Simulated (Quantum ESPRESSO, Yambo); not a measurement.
# Beyond one shot: Cu2O (Cuprite), part 2 of 2

Wanted: G0W0 and self-consistent gaps of Cu2O (Cuprite).

Quantum ESPRESSO 7.5 and Yambo 5.3.0; LDA and many-body steps on it, plane waves. Known limits of the many-body steps: not at the basis limit; d shell near the gap, gap tends to lie low; coarse k mesh.

So far. Step 4 (G0W0): The gap on the mesh goes from 0.51 eV to 1.33 eV, a correction of +0.82 eV. Step 5 (evGW0, cycle 1): Against G0W0 in Yambo (4×4×4 mesh, 125 bands, screening to 95.2 eV, Godby-Needs plasmon pole), the gap moves by +0.108 eV.

The database entry behind the starting cell differs from later determinations by our own check (0.1 to 0.3 % short, probably kX units), so it need not match the best structure at ambient conditions.

In doubt: a PseudoDojo file used here is known to give poor structures and forces, which bears on pressures, cells, forces and phonons.

### 6. evGW0, cycle 2

Level of this step: evGW0 on LDA, plane waves, norm-conserving pseudopotentials (Yambo).

The corrected levels of the last cycle go back in.

gw3.in

```
HF_and_locXC
gw0
dyson
ppa
em1d
rim_cut
RandQpts= 1000000
RandGvec= 1 RL
EXXRLvcs= 76 Ry
VXCRLvcs= 304 Ry
Chimod= "HARTREE"
% BndsRnXp
 1 | 125 |
%
NGsBlkXp= 7 Ry
% LongDrXp
 1 | 1 | 1 |
%
% GbndRnge
 1 | 125 |
%
DysSolver= "n"
ExtendOut
PPAPntXp= 27.21138 eV
% QPkrange
 1 | 10 | 35 | 52 |
%
GfnQPdb= "E < ./gw2_fix/ndb.QP"
```

Started as:

```console
$ OMP_NUM_THREADS=1 mpirun -n 4 yambo -F gw3.in -J gw3,gw1_W -C gw3 > gw3.log
```

What it wrote:

```text
 Yambo, version 5.3.0

 [02] CORE Variables Setup
 =========================

  [... cell, symmetries and grids as in the set-up ...]

  [02.05] Energies & Occupations
  ==============================

  [X] === General ===
  [X] Electronic Temperature                        :  0.000000  0.000000 [eV K]
  [X] Bosonic    Temperature                        :  0.000000  0.000000 [eV K]
  [X] Finite Temperature mode                       : no
  [X] El. density                                   :  0.11383E+25 [cm-3]
[...]
Sc bands terminator                              : no
   Sx RL components                                 :   5887

   QP @ state[ 1 ] K range                          :   1  10
   QP @ state[ 1 ] b range                          :   35   52
   GF energies kind                                 : Slater exchange(X)+Perdew & Wang(C)+ E < ./gw1/ndb.QP + @E Fit+ E < ./gw2_fix/ndb.QP + @E Fit
   GF WF`s kind                                     : Slater exchange(X)+Perdew & Wang(C)
   Xs energies kind                                 : Slater exchange(X)+Perdew & Wang(C)
   Xs WF`s kind                                     : Slater exchange(X)+Perdew & Wang(C)

 [13] Game Over & Game summary
```

Numbers from this step:

* quasiparticle gap on the mesh: 1.456 eV
* gap of the density functional on the mesh: 0.5079 eV
* k of the valence top: 0, 0, 0
* k of the conduction bottom: 0, 0, 0
* least direct quasiparticle gap on the computed points: 1.456 eV

Against the cycle before, the gap moves by +0.016 eV.

The program's own table gives 1.684 eV, which is too large where the input levels are shifted: this version takes Σc at the unshifted level E₀, yet steps from the shifted one. The value above is the Newton step from E₀, E₀ + Z(Σc + Σx − Vxc), rebuilt from the printed columns.

### 7. evGW0, cycle 3

gw4.in, as its differences from gw3.in of step 6:

```diff
@@ -27,2 +27,2 @@
 %
-GfnQPdb= "E < ./gw2_fix/ndb.QP"
+GfnQPdb= "E < ./gw3_fix/ndb.QP"
```

Started as:

```console
$ OMP_NUM_THREADS=1 mpirun -n 4 yambo -F gw4.in -J gw4,gw1_W -C gw4 > gw4.log
```

What it wrote:

```text
 Yambo, version 5.3.0

 [02] CORE Variables Setup
 =========================

  [... cell, symmetries and grids as in the set-up ...]

  [02.05] Energies & Occupations
  ==============================

  [X] === General ===
  [X] Electronic Temperature                        :  0.000000  0.000000 [eV K]
  [X] Bosonic    Temperature                        :  0.000000  0.000000 [eV K]
  [X] Finite Temperature mode                       : no
  [X] El. density                                   :  0.11383E+25 [cm-3]
[...]
Sc bands terminator                              : no
   Sx RL components                                 :   5887

   QP @ state[ 1 ] K range                          :   1  10
   QP @ state[ 1 ] b range                          :   35   52
   GF energies kind                                 : Slater exchange(X)+Perdew & Wang(C)+ E < ./gw1/ndb.QP + @E Fit+ E < ./gw2_fix/ndb.QP + @E Fit+ E < .
   GF WF`s kind                                     : Slater exchange(X)+Perdew & Wang(C)
   Xs energies kind                                 : Slater exchange(X)+Perdew & Wang(C)
   Xs WF`s kind                                     : Slater exchange(X)+Perdew & Wang(C)

 [13] Game Over & Game summary
```

Numbers from this step:

* quasiparticle gap on the mesh: 1.459 eV
* gap of the density functional on the mesh: 0.5079 eV
* k of the valence top: 0, 0, 0
* k of the conduction bottom: 0, 0, 0
* least direct quasiparticle gap on the computed points: 1.459 eV

Against the cycle before, the gap moves by +0.003 eV.

The program's own table gives 1.691 eV, which is too large where the input levels are shifted: this version takes Σc at the unshifted level E₀, yet steps from the shifted one. The value above is the Newton step from E₀, E₀ + Z(Σc + Σx − Vxc), rebuilt from the printed columns.

### 8. evGW, cycle 1

This step: evGW on LDA, plane waves, norm-conserving pseudopotentials.

gw5.in, as its differences from gw4.in of step 7:

```diff
@@ -27,2 +27,3 @@
 %
-GfnQPdb= "E < ./gw3_fix/ndb.QP"
+GfnQPdb= "E < ./gw1/ndb.QP"
+XfnQPdb= "E < ./gw1/ndb.QP"
```

Started as:

```console
$ OMP_NUM_THREADS=1 mpirun -n 4 yambo -F gw5.in -J gw5 -C gw5 > gw5.log
```

What it wrote:

```text
 Yambo, version 5.3.0

 [02] CORE Variables Setup
 =========================

  [... cell, symmetries and grids as in the set-up ...]

  [02.05] Energies & Occupations
  ==============================

  [X] === General ===
  [X] Electronic Temperature                        :  0.000000  0.000000 [eV K]
  [X] Bosonic    Temperature                        :  0.000000  0.000000 [eV K]
  [X] Finite Temperature mode                       : no
  [X] El. density                                   :  0.11383E+25 [cm-3]
[...]
Sc bands terminator                              : no
   Sx RL components                                 :   5887

   QP @ state[ 1 ] K range                          :   1  10
   QP @ state[ 1 ] b range                          :   35   52
   GF energies kind                                 : Slater exchange(X)+Perdew & Wang(C)+ E < ./gw1/ndb.QP + @E Fit
   GF WF`s kind                                     : Slater exchange(X)+Perdew & Wang(C)
   Xs energies kind                                 : Slater exchange(X)+Perdew & Wang(C)
   Xs WF`s kind                                     : Slater exchange(X)+Perdew & Wang(C)

 [15] Game Over & Game summary
```

This step gave:

```
quasiparticle gap on the mesh                         : 1.597 eV
gap of the density functional on the mesh             : 0.5079 eV
k of the valence top                                  : 0, 0, 0
k of the conduction bottom                            : 0, 0, 0
least direct quasiparticle gap on the computed points : 1.597 eV
```

Against G0W0 in Yambo (4×4×4 mesh, 125 bands, screening to 95.2 eV, Godby-Needs plasmon pole), the gap moves by +0.265 eV.

The program's own table gives 1.788 eV, which is too large where the input levels are shifted: this version takes Σc at the unshifted level E₀, yet steps from the shifted one. The value above is the Newton step from E₀, E₀ + Z(Σc + Σx − Vxc), rebuilt from the printed columns.

### 9. evGW, cycle 2

gw6.in, as its differences from gw5.in of step 8:

```diff
@@ -27,3 +27,3 @@
 %
-GfnQPdb= "E < ./gw1/ndb.QP"
-XfnQPdb= "E < ./gw1/ndb.QP"
+GfnQPdb= "E < ./gw5_fix/ndb.QP"
+XfnQPdb= "E < ./gw5_fix/ndb.QP"
```

Started as:

```console
$ OMP_NUM_THREADS=1 mpirun -n 4 yambo -F gw6.in -J gw6 -C gw6 > gw6.log
```

What it wrote:

```text
 Yambo, version 5.3.0

 [02] CORE Variables Setup
 =========================

  [... cell, symmetries and grids as in the set-up ...]

  [02.05] Energies & Occupations
  ==============================

  [X] === General ===
  [X] Electronic Temperature                        :  0.000000  0.000000 [eV K]
  [X] Bosonic    Temperature                        :  0.000000  0.000000 [eV K]
  [X] Finite Temperature mode                       : no
  [X] El. density                                   :  0.11383E+25 [cm-3]
[...]
Sc bands terminator                              : no
   Sx RL components                                 :   5887

   QP @ state[ 1 ] K range                          :   1  10
   QP @ state[ 1 ] b range                          :   35   52
   GF energies kind                                 : Slater exchange(X)+Perdew & Wang(C)+ E < ./gw1/ndb.QP + @E Fit+ E < ./gw5_fix/ndb.QP + @E Fit
   GF WF`s kind                                     : Slater exchange(X)+Perdew & Wang(C)
   Xs energies kind                                 : Slater exchange(X)+Perdew & Wang(C)
   Xs WF`s kind                                     : Slater exchange(X)+Perdew & Wang(C)

 [15] Game Over & Game summary
```

This step gave:

```yaml
quasiparticle_gap_on_the_mesh: 1.707 eV
gap_of_the_density_functional_on_the_mesh: 0.5079 eV
k_of_the_valence_top: 0, 0, 0
k_of_the_conduction_bottom: 0, 0, 0
least_direct_quasiparticle_gap_on_the_computed_points: 1.707 eV
```

Against the cycle before, the gap moves by +0.110 eV.

The program's own table gives 1.950 eV, which is too large where the input levels are shifted: this version takes Σc at the unshifted level E₀, yet steps from the shifted one. The value above is the Newton step from E₀, E₀ + Z(Σc + Σx − Vxc), rebuilt from the printed columns.

### 10. evGW, cycle 3

gw7.in, as its differences from gw6.in of step 9:

```diff
@@ -27,3 +27,3 @@
 %
-GfnQPdb= "E < ./gw5_fix/ndb.QP"
-XfnQPdb= "E < ./gw5_fix/ndb.QP"
+GfnQPdb= "E < ./gw6_fix/ndb.QP"
+XfnQPdb= "E < ./gw6_fix/ndb.QP"
```

Started as:

```console
$ OMP_NUM_THREADS=1 mpirun -n 4 yambo -F gw7.in -J gw7 -C gw7 > gw7.log
```

What it wrote:

```text
 Yambo, version 5.3.0

 [02] CORE Variables Setup
 =========================

  [... cell, symmetries and grids as in the set-up ...]

  [02.05] Energies & Occupations
  ==============================

  [X] === General ===
  [X] Electronic Temperature                        :  0.000000  0.000000 [eV K]
  [X] Bosonic    Temperature                        :  0.000000  0.000000 [eV K]
  [X] Finite Temperature mode                       : no
  [X] El. density                                   :  0.11383E+25 [cm-3]
[...]
Sc bands terminator                              : no
   Sx RL components                                 :   5887

   QP @ state[ 1 ] K range                          :   1  10
   QP @ state[ 1 ] b range                          :   35   52
   GF energies kind                                 : Slater exchange(X)+Perdew & Wang(C)+ E < ./gw1/ndb.QP + @E Fit+ E < ./gw5_fix/ndb.QP + @E Fit+ E < .
   GF WF`s kind                                     : Slater exchange(X)+Perdew & Wang(C)
   Xs energies kind                                 : Slater exchange(X)+Perdew & Wang(C)
   Xs WF`s kind                                     : Slater exchange(X)+Perdew & Wang(C)

 [15] Game Over & Game summary
```

Numbers from this step:

| Quantity | Value |
| --- | --- |
| quasiparticle gap on the mesh | 1.755 eV |
| gap of the density functional on the mesh | 0.5079 eV |
| k of the valence top | 0, 0, 0 |
| k of the conduction bottom | 0, 0, 0 |
| least direct quasiparticle gap on the computed points | 1.755 eV |

Against the cycle before, the gap moves by +0.048 eV.

The program's own table gives 2.018 eV, which is too large where the input levels are shifted: this version takes Σc at the unshifted level E₀, yet steps from the shifted one. The value above is the Newton step from E₀, E₀ + Z(Σc + Σx − Vxc), rebuilt from the printed columns.

### 11. evGW, cycle 4

gw8.in, as its differences from gw7.in of step 10:

```diff
@@ -27,3 +27,3 @@
 %
-GfnQPdb= "E < ./gw6_fix/ndb.QP"
-XfnQPdb= "E < ./gw6_fix/ndb.QP"
+GfnQPdb= "E < ./gw7_fix/ndb.QP"
+XfnQPdb= "E < ./gw7_fix/ndb.QP"
```

Started as:

```console
$ OMP_NUM_THREADS=1 mpirun -n 4 yambo -F gw8.in -J gw8 -C gw8 > gw8.log
```

What it wrote:

```text
 Yambo, version 5.3.0

 [02] CORE Variables Setup
 =========================

  [... cell, symmetries and grids as in the set-up ...]

  [02.05] Energies & Occupations
  ==============================

  [X] === General ===
  [X] Electronic Temperature                        :  0.000000  0.000000 [eV K]
  [X] Bosonic    Temperature                        :  0.000000  0.000000 [eV K]
  [X] Finite Temperature mode                       : no
  [X] El. density                                   :  0.11383E+25 [cm-3]
[...]
Sc bands terminator                              : no
   Sx RL components                                 :   5887

   QP @ state[ 1 ] K range                          :   1  10
   QP @ state[ 1 ] b range                          :   35   52
   GF energies kind                                 : Slater exchange(X)+Perdew & Wang(C)+ E < ./gw1/ndb.QP + @E Fit+ E < ./gw5_fix/ndb.QP + @E Fit+ E < .
   GF WF`s kind                                     : Slater exchange(X)+Perdew & Wang(C)
   Xs energies kind                                 : Slater exchange(X)+Perdew & Wang(C)
   Xs WF`s kind                                     : Slater exchange(X)+Perdew & Wang(C)

 [15] Game Over & Game summary
```

This step gave:

- quasiparticle gap on the mesh: 1.778 eV
- gap of the density functional on the mesh: 0.5079 eV
- k of the valence top: 0, 0, 0
- k of the conduction bottom: 0, 0, 0
- least direct quasiparticle gap on the computed points: 1.778 eV

Against the cycle before, the gap moves by +0.022 eV.

The program's own table gives 2.048 eV, which is too large where the input levels are shifted: this version takes Σc at the unshifted level E₀, yet steps from the shifted one. The value above is the Newton step from E₀, E₀ + Z(Σc + Σx − Vxc), rebuilt from the printed columns.

### 12. evGW, cycle 5

gw9.in, as its differences from gw8.in of step 11:

```diff
@@ -27,3 +27,3 @@
 %
-GfnQPdb= "E < ./gw7_fix/ndb.QP"
-XfnQPdb= "E < ./gw7_fix/ndb.QP"
+GfnQPdb= "E < ./gw8_fix/ndb.QP"
+XfnQPdb= "E < ./gw8_fix/ndb.QP"
```

Started as:

```console
$ OMP_NUM_THREADS=1 mpirun -n 4 yambo -F gw9.in -J gw9 -C gw9 > gw9.log
```

What it wrote:

```text
 Yambo, version 5.3.0

 [02] CORE Variables Setup
 =========================

  [... cell, symmetries and grids as in the set-up ...]

  [02.05] Energies & Occupations
  ==============================

  [X] === General ===
  [X] Electronic Temperature                        :  0.000000  0.000000 [eV K]
  [X] Bosonic    Temperature                        :  0.000000  0.000000 [eV K]
  [X] Finite Temperature mode                       : no
  [X] El. density                                   :  0.11383E+25 [cm-3]
[...]
Sc bands terminator                              : no
   Sx RL components                                 :   5887

   QP @ state[ 1 ] K range                          :   1  10
   QP @ state[ 1 ] b range                          :   35   52
   GF energies kind                                 : Slater exchange(X)+Perdew & Wang(C)+ E < ./gw1/ndb.QP + @E Fit+ E < ./gw5_fix/ndb.QP + @E Fit+ E < .
   GF WF`s kind                                     : Slater exchange(X)+Perdew & Wang(C)
   Xs energies kind                                 : Slater exchange(X)+Perdew & Wang(C)
   Xs WF`s kind                                     : Slater exchange(X)+Perdew & Wang(C)

 [15] Game Over & Game summary
```

This step gave:

```yaml
quasiparticle_gap_on_the_mesh: 1.787 eV
gap_of_the_density_functional_on_the_mesh: 0.5079 eV
k_of_the_valence_top: 0, 0, 0
k_of_the_conduction_bottom: 0, 0, 0
least_direct_quasiparticle_gap_on_the_computed_points: 1.787 eV
```

Against the cycle before, the gap moves by +0.010 eV.

The program's own table gives 2.061 eV, which is too large where the input levels are shifted: this version takes Σc at the unshifted level E₀, yet steps from the shifted one. The value above is the Newton step from E₀, E₀ + Z(Σc + Σx − Vxc), rebuilt from the printed columns.

### 13. Side by side

```tsv
run	mesh	bands	screening cutoff (eV)	DFT gap (eV)	gap on the mesh (eV)	direct (eV)
G0W0	4×4×4	125	95.2	0.508	1.332	1.332
evGW0, cycle 1	4×4×4	125	95.2	0.508	1.440	1.440
evGW0, cycle 2	4×4×4	125	95.2	0.508	1.456	1.456
evGW0, cycle 3	4×4×4	125	95.2	0.508	1.459	1.459
evGW, cycle 1	4×4×4	125	95.2	0.508	1.597	1.597
evGW, cycle 2	4×4×4	125	95.2	0.508	1.707	1.707
evGW, cycle 3	4×4×4	125	95.2	0.508	1.755	1.755
evGW, cycle 4	4×4×4	125	95.2	0.508	1.778	1.778
evGW, cycle 5	4×4×4	125	95.2	0.508	1.787	1.787
```

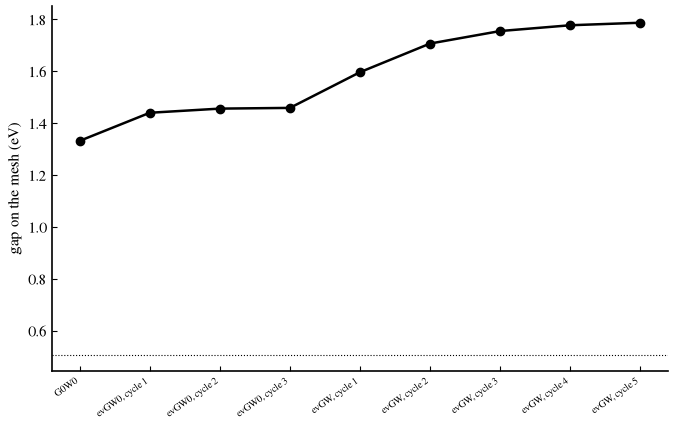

The gap through the cycles; the dotted line is the starting gap.

### 14. Results

```yaml
g0w0: 1.332 eV
evgw0_cycle_1: 1.440 eV
evgw0_cycle_2: 1.456 eV
evgw0_cycle_3: 1.459 eV
evgw_cycle_1: 1.597 eV
evgw_cycle_2: 1.707 eV
evgw_cycle_3: 1.755 eV
evgw_cycle_4: 1.778 eV
evgw_cycle_5: 1.787 eV
known_limits: not at the basis limit; d shell near the gap, gap tends to lie low; coarse k mesh
```

**Reading.** evGW0 ends at 1.46 eV, +0.13 eV from G0W0, after 3 cycles; the last moved the gap by 0.003 eV. evGW ends at 1.79 eV, +0.46 eV from G0W0, after 5 cycles; the last moved the gap by 0.010 eV. Bands and cutoff are finite, so the gap is not at the basis limit. The miss can reach some tenths of an eV and take either sign; the mesh is an error of its own. The 4×4×4 mesh is coarse for this cell, which bears on the long-range parts of exchange and screening. A d shell, filled or nearly so, lies near the gap. One-shot GW converges very slowly in bands there, not always from below, and on a semilocal start the gap tends to come out low; starts rich in exact exchange can overshoot instead.

[Paths, hosts, dates, memory and timing lines, banners, echoed tables and standing remarks are left out of the program output.]

[Logs are printed without paths, hosts, clocks, repeated set-up lines and the standing remarks that a program may print on its own settings, such as how far it seeks lower states.]

[Runs of the session that timed out or met a known fault of the program may be left out.]

[Hosts, paths, dates, database ids (printed as entryN), source tags and the programs' standing remarks are cut or masked in the printed files.]
